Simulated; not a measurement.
# GaC3: a listed cell, distorted in several ways

Aim: see how energy, forces, stress and gap of GaC3 answer to moves of single atoms, further strains and shifts, swapped elements. Nothing is relaxed unless a step says so.

Method: DFT PBE, scalar-relativistic, plane waves, PAW.

## 1. The structure to begin with

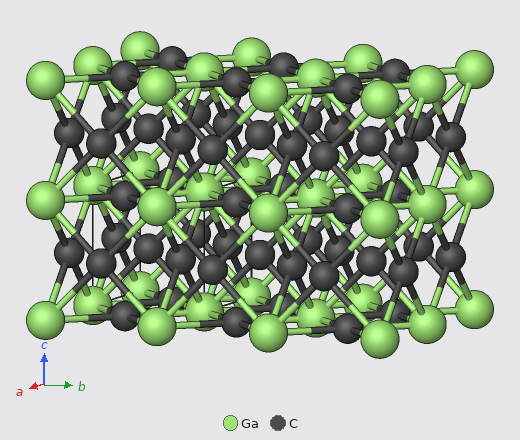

The starting structure, seen slightly off an axis (gallium green, carbon dark grey). 2×3×2 cells are drawn. Atoms on the faces are drawn again on the opposite ones.

As a file:

```cif
data_structure
_symmetry_space_group_name_H-M 'Pm-3m'
_symmetry_Int_Tables_number 221
_cell_length_a 3.3189
_cell_length_b 3.3189
_cell_length_c 3.3189
_cell_angle_alpha 90.000
_cell_angle_beta 90.000
_cell_angle_gamma 90.000
_cell_volume 36.56
loop_
_atom_site_label
_atom_site_type_symbol
_atom_site_symmetry_multiplicity
_atom_site_Wyckoff_symbol
_atom_site_fract_x
_atom_site_fract_y
_atom_site_fract_z
_atom_site_occupancy
Ga1 Ga 1 a 0.00000 0.00000 0.00000 1
C1 C 3 c 0.00000 0.50000 0.50000 1
```

The structure comes from the Materials Project (structure only).

## 2. A distortion that keeps the symmetry

What differs from the listed cell: strain xx, yy, zz, yz, xz, xy = +0.5, +0.5, +0.5, +0.0, +0.0, +0.0 %.

Input file input.yaml:

```yaml
crystal:
  lattice:
    - [3.3345138661, 0.0, 0.0]
    - [0.0, 3.3345138661, 0.0]
    - [0.0, 0.0, 3.3345138661]
  atoms:
    - { symbol: Ga, position: [0.0, 0.0, 0.0] }
    - { symbol: C, position: [0.0, 0.5, 0.5] }
    - { symbol: C, position: [0.5, 0.0, 0.5] }
    - { symbol: C, position: [0.5, 0.5, 0.0] }
basis:
  ecutwfc: 420
kpoints:
  mp_grid: { grid: [12, 12, 12] }
hamiltonian:
  xc: pbe
scf:
  occupations: { method: gaussian, width: 0.1 }
output:
  forces: true
  stress: true
  eigenvalues: true
```

Launch:

```bash
dft run input.yaml --threads 1 --pin off --max-ram 1331MiB --backend cpu --events-out ev --progress --plain --runs-dir out
```

Output, shortened:

```text
Warning: RAYON_NUM_THREADS=1 ignored (pool sized by the plan → 1); use --threads N
[...]
Pseudopotentials: kind: paw
Pseudopotential: Ga, paw, valence charge 13, recommended cutoff 420 eV (normal), Ga.paw
Pseudopotential: C, paw, valence charge 4, recommended cutoff 420 eV (normal), C.paw
Functional definition: PBE
[...]
Crystal: 4 atoms, lattice volume = 37.076 Å³
Basis set: ecut = 420 eV, 739 PW (Γ), exchange–correlation on 48×48×48 points (8 copies of the dense FFT grid, shifted against one another)
Bands: 17, of which v1, the nominal top of the filled ones, is band 13 counted from 1 (12 counted from 0)
Symmetry: 48 space group operations
Space group: Pm-3m (ITA 221), of the structure as read, at distance tolerance 3.3e-5 Å
k-points: 84 of 1728
[...]
SCF iter   1: F=—  HF=-4522.919121 eV  |F-HF|=—  |Δ(HF+E_count)|=         —  Δρ=7.49e-3  dr2=9.20e-3  ethr=1.77e-3  ⟨swp⟩=4.4  Hψ=6071  notcnv=0
[...]
SCF iter   7: F=-4522.917641 eV  HF=-4522.917641 eV  |F-HF|=3.18e-9  |Δ(HF+E_count)|=   6.03e-8  Δρ=3.08e-6  dr2=2.08e-9  ethr=4.00e-10  ⟨swp⟩=4.7  Hψ=4943  notcnv=0
[...]
SCF converged after 7 iterations
Free energy (F): -4522.917641 eV
[...]
E sigma→0 (E₀):  -4522.913638 eV
Entropy (-TS):   -0.008006 eV (-2.001 meV/atom)
Fermi energy:    11.119195 eV
[...]
--- Forces (eV/Å), atoms counted from 1 ---
  atom   1  Ga    -0.00000000     0.00000000     0.00000000
  atom   2  C      0.00000000    -0.00000000    -0.00000000
  atom   3  C      0.00000000    -0.00000000     0.00000000
  atom   4  C      0.00000000    -0.00000000     0.00000000
[...]
--- Stress (GPa, compression-positive) ---
       -0.378428       0.000000       0.000000
        0.000000      -0.378428       0.000000
        0.000000       0.000000      -0.378428
  P = ⅓ Tr σ = -0.3784 GPa (-3.784 kbar)
--- Band table (eV; the first three rows and the last of 84) ---
  k-point 0: bands = ["-5.4230", "-4.1006", "-4.1006", "-3.9065", "-3.9065", "-3.9065", "4.7530", "4.7530", "5.7274", "5.7274", "5.7274", "10.9826", "12.2894", "12.2894", "12.2894", "14.8565", "14.8565"]
[...]
```

Run time: 4.3 s. Hardware: 1 thread of an x86-64 CPU, shared host; peak memory 0.36 GiB.

## 3. A change within a subgroup

The change: strain xx, yy, zz, yz, xz, xy = +5.4, +2.4, +5.4, +0.0, +0.0, +0.0 %.

input.yaml, as its differences from that of step 2:

```diff
@@ -2,5 +2,5 @@
   lattice:
-    - [3.3345138661, 0.0, 0.0]
-    - [0.0, 3.3345138661, 0.0]
-    - [0.0, 0.0, 3.3345138661]
+    - [3.4976401603, 0.0, 0.0]
+    - [0.0, 3.3980717203, 0.0]
+    - [0.0, 0.0, 3.4976401603]
   atoms:
@@ -13,3 +13,3 @@
 kpoints:
-  mp_grid: { grid: [12, 12, 12] }
+  mp_grid: { grid: [10, 12, 10] }
 hamiltonian:
```

Launch:

```bash
dft run input.yaml --threads 1 --pin off --max-ram 1331MiB --backend cpu --events-out ev --progress --plain --runs-dir out
```

Output, shortened:

```text
Warning: RAYON_NUM_THREADS=1 ignored (pool sized by the plan → 1); use --threads N
[...]
[... 4 set-up lines as earlier in the session ...]
[...]
Crystal: 4 atoms, lattice volume = 41.570 Å³
Basis set: ecut = 420 eV, 799 PW (Γ), exchange–correlation on 48×48×48 points (8 copies of the dense FFT grid, shifted against one another)
Bands: 17, of which v1, the nominal top of the filled ones, is band 13 counted from 1 (12 counted from 0)
Symmetry: 16 space group operations
Space group: P4/mmm (ITA 123), of the structure as read, at distance tolerance 3.5e-5 Å
k-points: 147 of 1200
[...]
SCF iter   1: F=—  HF=-4522.705779 eV  |F-HF|=—  |Δ(HF+E_count)|=         —  Δρ=6.08e-3  dr2=7.91e-3  ethr=1.77e-3  ⟨swp⟩=4.9  Hψ=10535  notcnv=0
[...]
SCF iter   7: F=-4522.705084 eV  HF=-4522.705084 eV  |F-HF|=3.74e-9  |Δ(HF+E_count)|=   3.12e-8  Δρ=3.79e-6  dr2=3.79e-9  ethr=4.00e-10  ⟨swp⟩=4.3  Hψ=7849  notcnv=0
[...]
SCF converged after 7 iterations
Free energy (F): -4522.705084 eV
[...]
E sigma→0 (E₀):  -4522.700075 eV
Entropy (-TS):   -0.010019 eV (-2.505 meV/atom)
Fermi energy:    9.362241 eV
[...]
--- Forces (eV/Å), atoms counted from 1 ---
  atom   1  Ga     0.00000000     0.00000000     0.00000000
  atom   2  C      0.00000000     0.00000000     0.00000000
  atom   3  C      0.00000000     0.00000000     0.00000000
  atom   4  C     -0.00000000     0.00000000     0.00000000
[...]
--- Stress (GPa, compression-positive) ---
      -12.851690       0.000000       0.000000
        0.000000     -15.666290       0.000000
        0.000000       0.000000     -12.851690
  P = ⅓ Tr σ = -13.7899 GPa (-137.899 kbar)
--- Band table (eV; the first three rows and the last of 147) ---
  k-point 0: bands = ["-5.9621", "-5.6937", "-5.6822", "-5.5596", "-5.5539", "-5.5539", "2.6431", "2.9502", "4.5456", "4.5456", "4.9065", "8.8232", "10.4756", "10.4756", "10.5273", "12.7542", "12.7770"]
[...]
```

Wall time 9 s (1 thread of an x86-64 CPU, shared host); peak memory 0.39 GiB.

## 4. Changing settings: mp_grid.grid [7, 8, 7]

input.yaml, as its differences from that of step 3:

```diff
@@ -13,3 +13,3 @@
 kpoints:
-  mp_grid: { grid: [10, 12, 10] }
+  mp_grid: { grid: [7, 8, 7] }
 hamiltonian:
@@ -20,3 +20,3 @@
   forces: true
+  eigenvalues: true
   stress: true
-  eigenvalues: true
```

Launch:

```bash
dft run input.yaml --threads 1 --pin off --max-ram 1331MiB --backend cpu --events-out ev --progress --plain --runs-dir out
```

Output, shortened:

```text
Warning: RAYON_NUM_THREADS=1 ignored (pool sized by the plan → 1); use --threads N
[...]
[... 4 set-up lines as earlier in the session ...]
[...]
Crystal: 4 atoms, lattice volume = 41.570 Å³
Basis set: ecut = 420 eV, 799 PW (Γ), exchange–correlation on 48×48×48 points (8 copies of the dense FFT grid, shifted against one another)
Bands: 17, of which v1, the nominal top of the filled ones, is band 13 counted from 1 (12 counted from 0)
[... 2 set-up lines as earlier in the session ...]
k-points: 50 of 392
[...]
SCF iter   1: F=—  HF=-4522.725086 eV  |F-HF|=—  |Δ(HF+E_count)|=         —  Δρ=6.31e-3  dr2=9.66e-3  ethr=1.77e-3  ⟨swp⟩=5.0  Hψ=3588  notcnv=0
[...]
SCF iter   6: F=-4522.723821 eV  HF=-4522.723821 eV  |F-HF|=6.62e-9  |Δ(HF+E_count)|=   5.23e-7  Δρ=1.29e-5  dr2=2.87e-8  ethr=4.00e-10  ⟨swp⟩=2.9  Hψ=3404  notcnv=0
[...]
SCF converged after 6 iterations
Free energy (F): -4522.723821 eV
[...]
E sigma→0 (E₀):  -4522.719317 eV
Entropy (-TS):   -0.009008 eV (-2.252 meV/atom)
Fermi energy:    9.225412 eV
[...]
--- Forces (eV/Å), atoms counted from 1 ---
  atom   1  Ga    -0.00000000     0.00000000    -0.00000000
  atom   2  C      0.00000000     0.00000000     0.00000000
  atom   3  C      0.00000000     0.00000000     0.00000000
  atom   4  C      0.00000000     0.00000000     0.00000000
[...]
--- Stress (GPa, compression-positive) ---
      -13.072861       0.000000       0.000000
        0.000000     -14.719724       0.000000
        0.000000       0.000000     -13.072861
  P = ⅓ Tr σ = -13.6218 GPa (-136.218 kbar)
--- Band table (eV; the first three rows and the last of 50) ---
  k-point 0: bands = ["-5.9678", "-5.6520", "-5.6416", "-5.5168", "-5.5123", "-5.5123", "2.6282", "2.9422", "4.5382", "4.5382", "4.8988", "8.8327", "10.4649", "10.4649", "10.5135", "12.7427", "12.7614"]
[...]
```

Run time: 3.9 s. Hardware: 1 thread of an x86-64 CPU, shared host; peak memory 0.33 GiB.

| run | ending | energy change | pressure (GPa) | gap (eV) | force (eV/Å) | cycles | time |
| --- | --- | --- | --- | --- | --- | --- | --- |
| step 3 | converged | 0 | -13.8 | 0.00 | 0.00 | 7 | 9 s |
| variant | converged | -4.7 meV/atom | -13.6 | 0.00 | 0.00 | 6 | 3.9 s |

Changing the k-point mesh moves the energy by -4.7 meV/atom. Sampling errors of the energy have no fixed sign. Cost: 6 SCF cycles against 7, 3.9 s against 9 s. The variant is not converged in its settings.

## 5. One element swapped, cell strained: Ga → Sc, first probe

Against the listed cell: Sc takes all sites of Ga, and lengths are scaled by 1.082 as a first guess of the size; strain xx, yy, zz, yz, xz, xy = +3.0, +3.0, +3.0, +0.0, +0.0, +0.0 %.

Input file input.yaml:

```yaml
crystal:
  lattice:
    - [3.6990571766, 0.0, 0.0]
    - [0.0, 3.6990571766, 0.0]
    - [0.0, 0.0, 3.6990571766]
  atoms:
    - { symbol: Sc, position: [0.0, 0.0, 0.0] }
    - { symbol: C, position: [0.0, 0.5, 0.5] }
    - { symbol: C, position: [0.5, 0.0, 0.5] }
    - { symbol: C, position: [0.5, 0.5, 0.0] }
basis:
  ecutwfc: 420
kpoints:
  mp_grid: { grid: [6, 6, 6] }
hamiltonian:
  xc: pbe
scf:
  occupations: { method: gaussian, width: 0.1 }
output:
  forces: true
  stress: true
  eigenvalues: true
```

Launch:

```bash
dft run input.yaml --threads 1 --pin off --max-ram 1331MiB --backend cpu --events-out ev --progress --plain --runs-dir out
```

Output, shortened:

```text
Warning: RAYON_NUM_THREADS=1 ignored (pool sized by the plan → 1); use --threads N
[...]
[... 1 set-up line as earlier in the session ...]
Pseudopotential: Sc, paw, valence charge 11, recommended cutoff 420 eV (normal), Sc.paw
[... 2 set-up lines as earlier in the session ...]
[...]
Crystal: 4 atoms, lattice volume = 50.614 Å³
Basis set: ecut = 420 eV, 1021 PW (Γ), exchange–correlation on 50×50×50 points (8 copies of the dense FFT grid, shifted against one another)
Bands: 16, of which v1, the nominal top of the filled ones, is band 12 counted from 1 (11 counted from 0)
[... 1 set-up line as earlier in the session ...]
Space group: Pm-3m (ITA 221), of the structure as read, at distance tolerance 3.7e-5 Å
k-points: 20 of 216
[...]
SCF iter   1: F=—  HF=-2879.293039 eV  |F-HF|=—  |Δ(HF+E_count)|=         —  Δρ=2.17e-3  dr2=2.71e-3  ethr=1.77e-3  ⟨swp⟩=3.9  Hψ=1329  notcnv=0
[...]
SCF iter   6: F=-2879.292967 eV  HF=-2879.292967 eV  |F-HF|=3.46e-9  |Δ(HF+E_count)|=   7.58e-8  Δρ=5.42e-6  dr2=1.65e-8  ethr=4.35e-10  ⟨swp⟩=4.2  Hψ=968  notcnv=0
[...]
SCF converged after 6 iterations
Free energy (F): -2879.292967 eV
[...]
E sigma→0 (E₀):  -2879.284376 eV
Entropy (-TS):   -0.017182 eV (-4.296 meV/atom)
Fermi energy:    7.721998 eV
[...]
--- Forces (eV/Å), atoms counted from 1 ---
  atom   1  Sc    -0.00000000    -0.00000000    -0.00000000
  atom   2  C      0.00000000    -0.00000000    -0.00000000
  atom   3  C      0.00000000    -0.00000000     0.00000000
  atom   4  C      0.00000000    -0.00000000     0.00000000
[...]
--- Stress (GPa, compression-positive) ---
      -28.264967      -0.000000       0.000000
       -0.000000     -28.264967       0.000000
        0.000000      -0.000000     -28.264967
  P = ⅓ Tr σ = -28.2650 GPa (-282.650 kbar)
--- Band table (eV; the first three rows and the last of 20) ---
  k-point 0: bands = ["-41.6316", "-20.1880", "-20.1880", "-20.1880", "-4.9301", "0.7189", "0.7189", "4.8801", "4.8801", "4.8801", "8.8957", "8.8957", "8.8957", "10.2408", "10.2408", "10.3877"]
[...]
```

Wall time 2.5 s (1 thread of an x86-64 CPU, shared host); peak memory 0.32 GiB.

[end of part 1 of 2]
